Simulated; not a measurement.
**Sn2SO (model structure): what the settings do to the optical spectrum**

Aim: to see which settings the spectrum of Sn2SO (model structure) depends on, and what each costs. The structure is a model built here, which may or may not match a known phase. It was built so: 1 of the 2 S atoms of the cell replaced by O in the P-1 structure of SnS.

Calculated with an electronic-structure code; DFT, PBE, plane-wave PAW, default files, scalar-relativistic, independent-particle optical response without local fields.

### 1. Set-up

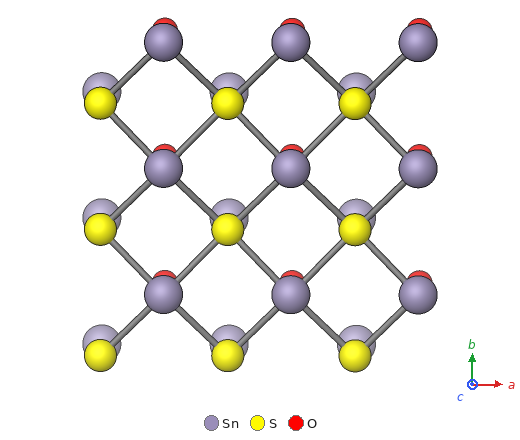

The starting structure, seen from above (tin purple, sulfur yellow, oxygen red). 3×3×1 cells are drawn.

### 2. Relaxation

Spectra hang on bond lengths, so the cell is first brought to its minimum.

This step: DFT, PBE, plane-wave PAW, default files, scalar-relativistic, relaxation.

input.yaml reads:

```yaml
crystal:
  lattice:
    - [3.79269186, 0.0, 0.0]
    - [0.00059044, 3.79504311, 0.0]
    - [0.11645248, 1.42677266, 10.06693218]
  atoms:
    - { symbol: Sn, position: [0.74229024, 0.69623983, 0.63437818] }
    - { symbol: Sn, position: [0.25770976, 0.30376017, 0.36562182] }
    - { symbol: S, position: [0.2469116, 0.2123543, 0.60038195] }
    - { symbol: O, position: [0.7530884, 0.7876457, 0.39961805] }
kpoints:
  mp_grid: { grid: [6, 6, 3] }
scf:
  occupations: { method: fermi_dirac, width: 0.05 }
hamiltonian:
  xc: pbe
  pseudopotentials: { kind: paw }
output:
  forces: true
  stress: true
relax:
  f_tol: 0.02
  max_steps: 50
  cell: {}
```

Launch:

```
$ dft run input.yaml --threads 4 --pin off --max-ram 8192MiB --backend cpu --events-out ev --progress --plain --runs-dir out
```

Numbers of over 12 decimals in the logs are rounded to 6 here.

Output:

```text
Engine: dft, aarch64-unknown-linux-gnu
Pseudopotentials: kind: paw
Pseudopotential: Sn, paw, valence charge 14, recommended cutoff 420 eV (normal), Sn.paw
Pseudopotential: S, paw, valence charge 6, recommended cutoff 420 eV (normal), S.paw
Pseudopotential: O, paw, valence charge 6, recommended cutoff 420 eV (normal), O.paw
Functional definition: PBE
  parameter kappa = 0.804
[...]
cell:  # Å, volume = 95.6862 Å³
    - [4.626233, 0.00141216, -0.177070]
    - [0.00213324, 3.671010, 0.114751]
    - [-0.327418, 1.684652, 5.699486]
  atoms:
    - { symbol: Sn, position: [0.803079, 0.632661, 0.730913] }
    - { symbol: Sn, position: [0.390432, 0.383965, 0.236256] }
    - { symbol: S, position: [0.184884, 0.166029, 0.665534] }
    - { symbol: O, position: [0.621606, 0.817345, 0.367297] }
[key lines of the parts left out:]
SCF converged after 5 iterations
Free energy (F): -13518.492336 eV
Fermi energy:    7.296648 eV
P = ⅓ Tr σ = -0.0027 GPa (-0.027 kbar)
```

It took 3 min on 4 threads of Arm Neoverse V2, shared host; peak memory 0.5 GiB.

Relaxation path (22 of 44):

```
step  energy less that of the first step (eV)  largest force component (eV/Å)  pressure (GPa)  volume (Å³)
   1                                   0.0000                          2.2977            2.03       144.90
   3                                  -0.3015                          0.2417            0.04       149.06
   5                                  -0.4626                          0.6335            0.53       156.47
   7                                  -0.7437                          0.3182            0.29       160.46
   9                                  -0.7821                          0.1752            0.08       159.77
  11                                  -0.8678                          0.4568            0.76       150.34
  13                                  -0.8513                          0.7631            1.25       151.55
  15                                  -0.9430                          0.0541           -0.03       149.03
  17                                  -0.9455                          0.0018            0.00       146.45
  19                                  -0.9508                          0.0355            0.02       139.89
  21                                  -0.9629                          0.1067            0.16       126.48
  24                                  -0.9835                          0.0220           -0.10       114.86
  26                                  -1.0067                          0.1921            0.39       104.69
  28                                  -1.0712                          0.1622            0.58        93.54
  30                                  -1.0845                          0.1954            0.40        93.02
  32                                  -1.0436                          0.3211           -1.36       100.20
  34                                  -1.0921                          0.0044           -0.01        93.12
  36                                  -1.1219                          0.0214            0.17        93.43
  38                                  -1.1281                          0.0112            0.11        94.62
  40                                  -1.1278                          0.0062            0.01        95.09
  42                                  -1.1323                          0.0055           -0.01        95.56
 44*                                  -1.1329                          0.0022            0.00        95.69
```

Relaxation steps marked * repeat the geometry before them on a plane-wave basis chosen anew for their cell, so energy and pressure can jump there. Other such steps can lie between the rows shown. Relaxation steps 13, 23, 32 were tried and not accepted.

```
cell as run  before  after   change
      a (Å)   3.793  4.630  +22.1 %
      b (Å)   3.795  3.673   -3.2 %
      α (°)   81.93  71.77  -12.4 %
      β (°)   89.34  95.25   +6.6 %
      γ (°)   89.99  90.02   +0.0 %
```

The atoms that moved most (Å, along periodic axes as changes of fractional coordinates times the final cell, across vacuum about the mean position):

```
atom      dx      dy      dz  length
 Sn2   0.625   0.237  -0.209   0.701
  O4  -0.621   0.174   0.248   0.691
 Sn1   0.281  -0.231  -0.010   0.364
  S3  -0.285  -0.180  -0.028   0.338
```

The relaxed structure:

```xyz
4
Lattice="4.6262 0.0014 -0.1771 0.0021 3.6710 0.1148 -0.3274 1.6847 5.6995" Properties=species:S:1:pos:R:3
Sn    3.4773    3.5550    4.0962
Sn    1.7297    1.8081    1.3215
S     0.6378    1.7309    3.7795
O     2.7572    3.6201    2.0771
```

The relaxation ends with a largest force component of 0.0022 eV/Å.

### 3. Spectrum

The spectrum is a sum over vertical transitions between filled and empty bands at the fixed density, so many empty bands are needed.

This step: DFT, PBE, plane-wave PAW, default files, scalar-relativistic, independent-particle optical response without local fields.

input.yaml reads:

```yaml
crystal:
  lattice:
    - [4.6262328853, 0.0014121613, -0.1770696163]
    - [0.0021332411, 3.671009829, 0.1147507698]
    - [-0.3274182925, 1.6846518557, 5.6994863623]
  atoms:
    - { symbol: Sn, position: [0.8030792672, 0.6326608605, 0.7309126766] }
    - { symbol: Sn, position: [0.3904315104, 0.3839654739, 0.2362556381] }
    - { symbol: S, position: [0.184883612, 0.1660287909, 0.6655342746] }
    - { symbol: O, position: [0.6216056104, 0.8173448747, 0.3672974108] }
kpoints:
  mp_grid: { grid: [5, 7, 4] }
scf:
  occupations: { method: fixed }
hamiltonian:
  xc: pbe
  pseudopotentials: { kind: paw }
output:
  optics:
    e_range: [0, 22]
    de: 0.05
    sigma: 0.1
    nscf_kmesh: { grid: [8, 10, 6] }
    bands: { spectra_wanted_up_to: 22 }
```

Output:

```text
[...]
Crystal: 4 atoms, lattice volume = 95.686 Å³
Basis set: ecut = 420 eV, 1845 PW (Γ)
Bands: 24, of which v1, the nominal top of the filled ones, is band 20 counted from 1 (19 counted from 0)
[...]
k-points: 71 of 140 (time reversal used)
[...]
SCF 1 converged in 11 iterations: F = -13518.494916 eV  dr2 = 2.58e-12
[...]
SCF converged after 11 iterations
Free energy (F): -13518.494916 eV
[...]
Fermi energy:    6.643866 eV
[...]
(head of the table of spectra)
# eps_inf(xx yy zz) = 11.066005 9.467137 10.084444
# eps_inf_bands = all
# eps_inf_summed_bands(xx yy zz) = 11.000719 9.403662 10.019926
# eps_inf_completed(xx yy zz) = 11.066005 9.467137 10.084444
# k_sum = mesh_cells
# eps2_relative_error = 0.0010
# eps_inf_relative_error = 0.0037
# f_sum_n_eff(xx yy zz) = 27.853974 28.086436 27.907731 of n_electrons = 40.000000
# f_sum_n_eff_momentum_only(xx yy zz) = 20.502294 20.670922 20.541438
# n_bands = 70
# n_bands_set_by = photon_energy
# valid_up_to_ev = 30.085186
# evaluated_top_ev = 54.150000
# all_electron_strengths = true
# band_completion = completed
# lanczos_steps = 7
# wanted_up_to_ev = 22.000000
# change_inside_cells = 0.0005 (estimated)
```

It took 3.1 min on 4 threads; peak memory 3.5 GiB.

This step gave:

- electronic dielectric constant ε∞, mean over x, y and z (by symmetry where fewer were run): 10.21
- absorption onset, first axis (α over 10⁴ cm⁻¹, or the direct gap if that lies higher): 1.330 eV
- main peak of Im epsilon, first axis: 3.176 eV
- centre of weight of the strongest loss peak in the window: 15.47 eV
- photocurrent from vertical transitions in a film 500 nm thick on a perfect mirror (two passes), AM1.5G, no front reflection, all carriers collected: 35.53 mA/cm²
- least direct gap on the mesh: 1.298 eV
- bands summed: 70
- spectra valid up to: 30.09 eV
- program's estimate of the k-sum error in Im epsilon: 0.1 %
- electrons in the f-sum: 27.85

The Im ε has structure finer than the step of the table below, so its rows give means over 2 eV, whole bins alone (the curve runs from 0 to 22 eV). Peaks (eV: height): E ∥ x 3.2: 16.7; E ∥ y 3.0: 13.1, 5.3: 11.2; E ∥ z 3.4: 14.6.

Table of Im ε by photon energy; means over each step:

```
photon energy (eV)  E ∥ x  E ∥ y  E ∥ z
                 2   7.60   3.91   6.27
                 4   11.1   10.2   10.0
                 6   5.01   8.09   5.26
                 8   2.35   3.37   2.94
                10   2.04   1.85   2.24
                12   1.23  0.951   1.37
                14  0.673  0.597  0.718
                16  0.407  0.380  0.381
                18  0.304  0.257  0.274
                20  0.213  0.191  0.212
```

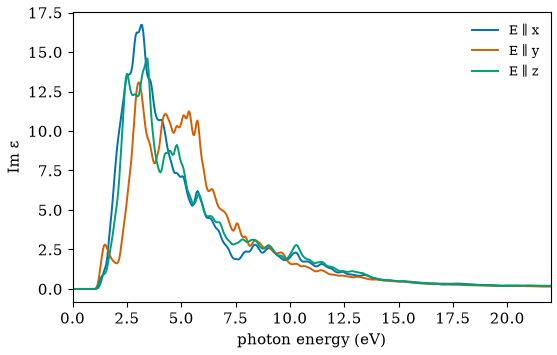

Im ε against photon energy.

### 4. Sum at the mesh points, 7×9×6

How good is the plain sum over mesh points?

input.yaml: that of step 3 with these lines changed.

```diff
@@ -22,3 +22,4 @@
     sigma: 0.1
-    nscf_kmesh: { grid: [8, 10, 6] }
+    nscf_kmesh: { grid: [7, 9, 6] }
+    kdotp_interpolation: "off"
     bands: { spectra_wanted_up_to: 22 }
```

Output:

```text
[...]
Crystal: 4 atoms, lattice volume = 95.686 Å³
Basis set: ecut = 420 eV, 1845 PW (Γ)
Bands: 24, of which v1, the nominal top of the filled ones, is band 20 counted from 1 (19 counted from 0)
[...]
k-points: 71 of 140 (time reversal used)
[...]
SCF 1 converged in 11 iterations: F = -13518.494916 eV  dr2 = 2.58e-12
[...]
SCF converged after 11 iterations
Free energy (F): -13518.494916 eV
[...]
Fermi energy:    6.643866 eV
[...]
(head of the table of spectra)
# eps_inf(xx yy zz) = 11.077487 9.481141 10.081077
# eps_inf_bands = all
# eps_inf_summed_bands(xx yy zz) = 11.012166 9.417634 10.016552
# eps_inf_completed(xx yy zz) = 11.077487 9.481141 10.081077
# k_sum = mesh_points (output.optics.kdotp_interpolation: off)
# eps_inf_relative_error = 0.0028
# f_sum_n_eff(xx yy zz) = 27.858074 28.089947 27.907549 of n_electrons = 40.000000
# f_sum_n_eff_momentum_only(xx yy zz) = 20.505536 20.671431 20.540917
# n_bands = 70
# n_bands_set_by = photon_energy
# valid_up_to_ev = 30.429799
# evaluated_top_ev = 53.950000
# all_electron_strengths = true
# band_completion = completed
# lanczos_steps = 7
# wanted_up_to_ev = 22.000000
```

The job ended after 60 s (4 threads; peak memory 1.4 GiB; 3.9 min of CPU time).

Read-outs, printed or worked out from the files:

- centre of weight of the strongest loss peak in the window: 15.43 eV
- least direct gap on the mesh: 1.217 eV
- spectra valid up to: 30.43 eV
- electrons in the f-sum: 27.86

The sum runs over mesh points 0.20 Å⁻¹ apart with no interpolation, so peaks are partly noise of the mesh and static values carry its error.

The Im ε, E ∥ x has structure finer than the step of the table below, so its rows give means over 2 eV, whole bins alone (the curve runs from 0 to 22 eV). Peaks (eV: height): base run 3.2: 16.7; sum at the mesh points, 7×9×6 3.1: 20.7, 4.2: 11.3.

The runs together, line E ∥ x. Im ε, E ∥ x against photon energy; means over each step:

```
photon energy (eV)  base run  sum at the mesh points, 7×9×6
                 2      7.60                           7.50
                 4      11.1                           11.2
                 6      5.01                           5.04
                 8      2.35                           2.32
                10      2.04                           2.06
                12      1.23                           1.22
                14     0.673                          0.666
                16     0.407                          0.413
                18     0.304                          0.303
                20     0.213                          0.213
```

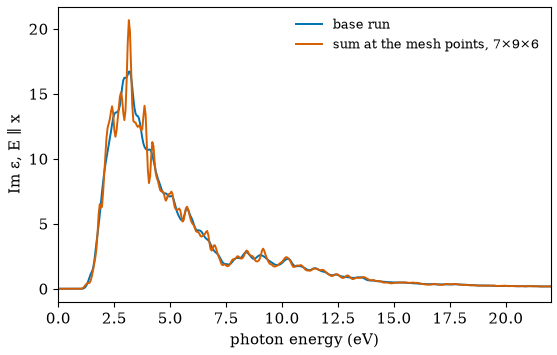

Im ε, E ∥ x against photon energy.

ε∞ stays at 10.2, the least direct gap goes from 1.30 to 1.22 eV and the centre of weight of the strongest loss peak goes from 15.5 to 15.4 eV, in 33 % of the base run's time.

### 5. Norm-conserving files

Norm-conserving potentials need a higher cutoff and treat the core region otherwise than PAW, so they check the potentials.

This step: DFT, PBE, plane waves, norm-conserving files, scalar-relativistic, independent-particle optical response without local fields.

input.yaml: that of step 4 with these lines changed.

```diff
@@ -16,3 +16,3 @@
   xc: pbe
-  pseudopotentials: { kind: paw }
+  pseudopotentials: { kind: nc }
 output:
@@ -22,4 +22,3 @@
     sigma: 0.1
-    nscf_kmesh: { grid: [7, 9, 6] }
-    kdotp_interpolation: "off"
+    nscf_kmesh: { grid: [8, 10, 6] }
     bands: { spectra_wanted_up_to: 22 }
```

Output:

```text
[...]
Crystal: 4 atoms, lattice volume = 95.686 Å³
Basis set: ecut = 1240 eV, 9471 PW (Γ)
Bands: 24, of which v1, the nominal top of the filled ones, is band 20 counted from 1 (19 counted from 0)
[...]
k-points: 71 of 140 (time reversal used)
[...]
SCF 1 converged in 10 iterations: F = -5180.157860 eV  dr2 = 1.78e-8
[...]
SCF converged after 10 iterations
Free energy (F): -5180.157860 eV
[...]
Fermi energy:    6.740839 eV
[...]
(head of the table of spectra)
# eps_inf(xx yy zz) = 11.043062 9.450124 10.064128
# eps_inf_bands = all
# eps_inf_summed_bands(xx yy zz) = 10.972300 9.381175 9.994149
# eps_inf_completed(xx yy zz) = 11.043062 9.450124 10.064128
# k_sum = mesh_cells
# eps2_relative_error = 0.0011
# eps_inf_relative_error = 0.0037
# f_sum_n_eff(xx yy zz) = 27.778300 28.008111 27.830749 of n_electrons = 40.000000
# f_sum_n_eff_momentum_only(xx yy zz) = 33.248408 33.595194 33.337261
# n_bands = 70
# n_bands_set_by = photon_energy
# valid_up_to_ev = 30.109540
# evaluated_top_ev = 54.150000
# band_completion = completed
# lanczos_steps = 12
# wanted_up_to_ev = 22.000000
# change_inside_cells = 0.0005 (estimated)
```

It took 17 min on 4 threads; peak memory 6.1 GiB; 63 min of CPU time.

This step gave:

* electronic dielectric constant ε∞, mean over x, y and z (by symmetry where fewer were run): 10.19
* absorption onset, first axis (α over 10⁴ cm⁻¹, or the direct gap if that lies higher): 1.335 eV
* main peak of Im epsilon, first axis: 3.179 eV
* centre of weight of the strongest loss peak in the window: 15.46 eV
* photocurrent from vertical transitions in a film 500 nm thick on a perfect mirror (two passes), AM1.5G, no front reflection, all carriers collected: 35.44 mA/cm²
* least direct gap on the mesh: 1.302 eV
* spectra valid up to: 30.11 eV
* program's estimate of the k-sum error in Im epsilon: 0.11 %
* electrons in the f-sum: 27.78

The runs together, line E ∥ x. The Im ε, E ∥ x by photon energy; read off at these points:

```
photon energy (eV)  base run  norm-conserving files
               1.0    3.3e-4                 2.6e-4
               2.0      8.23                   8.13
               3.0      16.2                   16.2
               3.2      16.7                   16.7
               4.0      10.7                   10.7
               5.0      7.10                   7.13
               6.0      5.24                   5.24
               7.0      2.85                   2.85
               8.0      2.37                   2.37
               9.0      2.58                   2.59
              10.0      1.99                   2.00
              11.0      1.60                   1.61
              12.0      1.20                   1.21
              13.0     0.866                  0.871
              14.0     0.642                  0.645
              15.0     0.482                  0.485
              16.0     0.404                  0.407
              17.0     0.336                  0.339
              18.0     0.320                  0.322
              19.0     0.253                  0.255
              20.0     0.218                  0.219
              21.0     0.195                  0.196
              22.0     0.181                  0.181
```

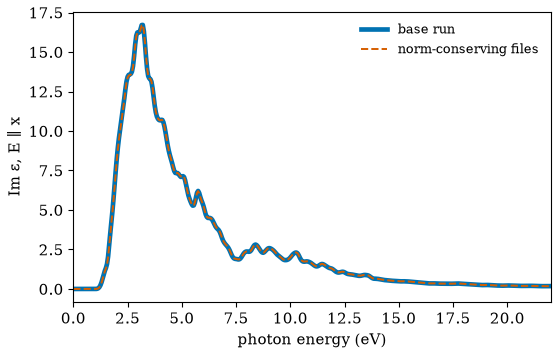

Im ε, E ∥ x, plotted against photon energy.

ε∞ stays at 10.2, the least direct gap stays at 1.30 eV, the onset stays at 1.33 eV and the main peak stays at 3.18 eV, at 5.5 times the base run's time.

### 6. All-electron LAPW

The same functional with all electrons and no frozen core.

This step: DFT, PBE, all-electron LAPW, scalar-relativistic, independent-particle optical response without local fields.

input.yaml: that of step 5 with these lines changed.

```diff
@@ -16,3 +16,3 @@
   xc: pbe
-  pseudopotentials: { kind: nc }
+  pseudopotentials: { kind: all_electron, lapw: {} }
 output:
```

Output:

```text
[...]
Crystal: 4 atoms, lattice volume = 95.686 Å³
Basis set: ecut = 432.662161 eV, 1943 PW (Γ), exchange–correlation at level 2
Bands: 52, of which v1, the nominal top of the filled ones, is band 43 counted from 1 (42 counted from 0)
[...]
k-points: 71 of 140 (time reversal used)
[...]
SCF 1 converged in 15 iterations: F = -349090.501576 eV  dr2 = 2.52e-12
[...]
SCF converged after 15 iterations
Free energy (F): -349090.501576 eV
[...]
Fermi energy:    8.495403 eV
[...]
(head of the table of spectra)
# eps_inf(xx yy zz) = 11.006380 9.427929 10.025815
# eps_inf_bands = summed_not_served
# eps_inf_summed_bands(xx yy zz) = 11.006380 9.427929 10.025815
# eps_inf_relative_error = 0.0020
# f_sum_n_eff(xx yy zz) = 33.248494 33.489019 33.460158 of n_electrons = 86.000000
# n_bands = 102
# n_bands_set_by = photon_energy
# valid_up_to_ev = 34.373579
# evaluated_top_ev = 241.800000
```

Run time: 7.5 min. Hardware: 4 threads; peak memory 2.6 GiB; 30 min of CPU time.

Read-outs, printed or worked out from the files:

* electronic dielectric constant ε∞, mean over x, y and z (by symmetry where fewer were run): 10.15
* centre of weight of the strongest loss peak in the window: 15.72 eV
* least direct gap on the mesh: 1.300 eV
* bands summed: 102
* spectra valid up to: 34.37 eV
* electrons in the f-sum: 33.25

The sum runs over mesh points 0.19 Å⁻¹ apart with no interpolation, so peaks are partly noise of the mesh and static values carry its error.

The runs together, line E ∥ x. Im ε, E ∥ x against photon energy; read off at these points:

```
photon energy (eV)  base run  all-electron LAPW
               1.0    3.3e-4                  0
               2.0      8.23               7.88
               3.0      16.2               19.0
               3.2      16.7               15.7
               4.0      10.7               11.1
               5.0      7.10               6.72
               6.0      5.24               4.93
               7.0      2.85               3.00
               8.0      2.37               2.52
               9.0      2.58               2.76
              10.0      1.99               2.00
              11.0      1.60               1.55
              12.0      1.20               1.14
              13.0     0.866              0.852
              14.0     0.642              0.665
              15.0     0.482              0.477
              16.0     0.404              0.412
              17.0     0.336              0.371
              18.0     0.320              0.327
              19.0     0.253              0.247
              20.0     0.218              0.212
              21.0     0.195              0.191
              22.0     0.181              0.165
```

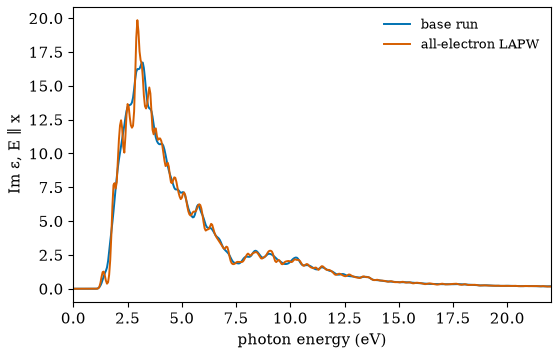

Im ε, E ∥ x against photon energy.

ε∞ stays at 10.2, the least direct gap stays at 1.30 eV and the centre of weight of the strongest loss peak goes from 15.5 to 15.7 eV, at 2.4 times the base run's time. This run lacks the estimate for the higher bands; the summed bands alone gave 10.1 in the other. Part of this change is the error of a sum at mesh points without interpolation, not the method.

[end of part 1 of 2]

[Logs are printed without paths, hosts, clocks, repeated set-up lines and the standing remarks that a program may print on its own settings, such as how far it seeks lower states.]

[Hosts, paths, dates, database ids (printed as entryN), source tags and the programs' standing remarks are cut or masked in the printed files.]
